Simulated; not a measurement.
# ZnInGaO₄: reflectivity and absorption

ZnInGaO₄, trigonal, space group R3m (No. 160), with a = 3.361 Å and c = 26.140 Å. The response was computed with r²SCAN, from independent transitions between the bands, on a mesh of 8 × 8 × 8 k-points, with Gaussian lines of 0.25 eV full width. The curves follow from the dielectric function for the field across the optic axis.

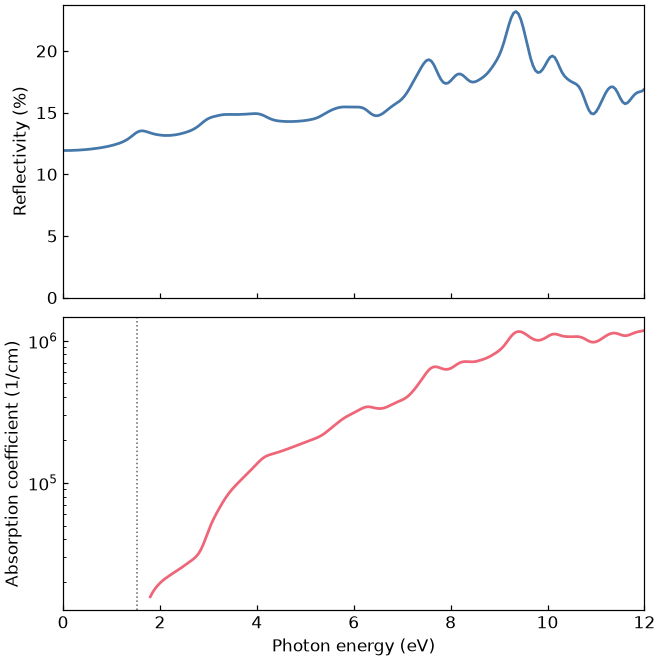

At normal incidence a surface in air reflects 12.3 % of light of 1.0 eV. In the range shown reflectivity peaks at 9.3 eV with 23 %. The dotted line marks the smallest vertical gap on the mesh, 1.53 eV. The absorption curve is drawn from 1.8 eV on, since nearer the gap the width of the lines shapes it. At 3.0 eV the coefficient is 46000 per cm, so the intensity falls to 1/e within 218 nm.

Weak waves in the curves can still stem from the k-mesh. The attraction between electron and hole is left out; it would move strength to lower energies. Local fields are left out too. The gap of r²SCAN is as a rule too small: direct transitions that show just above it here may need more energy in the real crystal. Spin–orbit coupling, sizeable for In, isn't included. Whether ZnInGaO₄ takes this structure at room conditions isn't tested here.

Measured cost: 2 min on 4 threads of Arm Neoverse V1, shared host (SCF and optical response, r2SCAN, ZnInGaO4, 7 atoms, k-mesh 8×8×8, cutoff 500 eV, dense mesh 8×8×8).
